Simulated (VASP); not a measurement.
# The band structure of VBiO₄

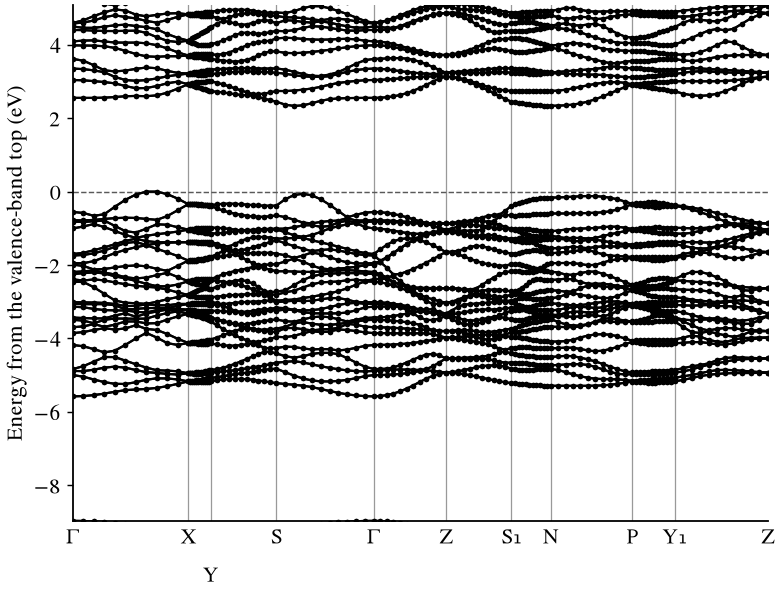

VBiO₄ in the tetragonal space group I4₁/a; a = 5.129 Å and c = 11.619 Å. The plot shows bands taken from an r²SCAN calculation with spin–orbit coupling by VASP (4 × 4 × 4 k-points). Dots are the computed points. Zero is the top of the valence band.

On the lines shown, the highest filled state is between X and Γ (about 27 % of the way from X), the lowest empty one between S and Γ (about 18 % of the way from S). The gap between them is 2.33 eV and indirect; the smallest vertical gap is 2.41 eV, between S and Γ (about 27 % of the way from S). Another minimum, at N, lies only 6 meV higher. The uppermost set of filled bands, 24 in number, spans 5.6 eV on these lines.

| point | highest filled (eV) | lowest empty (eV) | difference (eV) |
| --- | --- | --- | --- |
| Γ | −0.55 | 2.55 | 3.11 |
| X | −0.34 | 2.93 | 3.27 |
| Y | −0.37 | 2.73 | 3.10 |
| S | −0.38 | 2.45 | 2.83 |
| Z | −0.87 | 3.13 | 4.00 |
| S₁ | −0.38 | 2.45 | 2.83 |
| N | −0.16 | 2.34 | 2.50 |
| P | −0.34 | 2.91 | 3.25 |
| Y₁ | −0.37 | 2.73 | 3.10 |

Measured cost: 27 min on 8 MPI ranks of Intel Xeon 6975P-C (Granite Rapids), shared host (VASP, SCF and bands, r2SCAN, spin-orbit, VBiO4, 12 atoms, k-mesh 4×4×4, cutoff 520 eV).
